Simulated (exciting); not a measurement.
# The C K absorption edge of Li₂CO₃: the core exciton

Li₂CO₃ in the hexagonal space group P6₃/mcm, with a = 4.457 Å and c = 5.125 Å. The absorbing C atom has three O at 1.30 Å as nearest neighbours. The all-electron program exciting solved the Bethe–Salpeter equation for the C K edge on LDA bands, with 31 empty bands on 3 × 3 × 3 k-points and a Lorentzian half width of 0.45 eV. The legend names which part of the interaction between the excited electron and the core hole is kept.

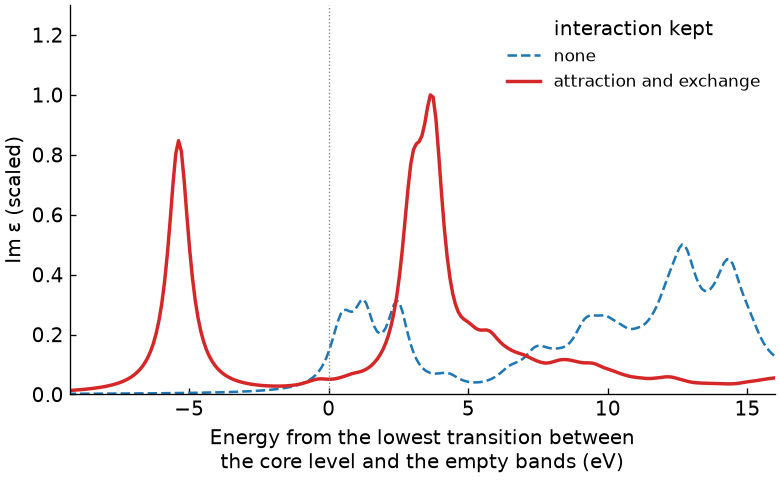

In the range drawn the curve without any interaction is highest at 12.7 eV, the one with the full interaction at 3.7 eV. Of the absorption drawn, the part below 3 eV rises from 24 to 44 %: the attraction between the electron and the hole moves weight down. The maximum at −5.4 eV lies under the onset: there the electron is bound to the core hole. On 27 k-points such energies aren't converged. With 27 k-points the small features at higher energy aren't all real. Absolute edge energies aren't given, since Kohn–Sham levels miss them by far.

Values given without a source come from calculations.

Measured cost of this study's runs, whether or not they are used above (exciting, LDA, LAPW, Li2CO3, 12 atoms), on shared hosts:

| run | k-mesh | empty bands | hardware | runs | wall time |
| --- | --- | --- | --- | --- | --- |
| SCF | 4×4×3 | – | 2 MPI ranks of Arm Neoverse V2 | 2 | 8 to 8.3 min each |
| core-level BSE | 3×3×3 | 31 | 2 MPI ranks of Arm Neoverse V2 | 1 | 26 min |
| independent-particle core spectrum, from stored matrix elements | 3×3×3 | 31 | 2 threads of Arm Neoverse V2 | 1 | 1.5 s |

Each time is that of one step. Some steps read the files of earlier runs, which need not all be listed here.
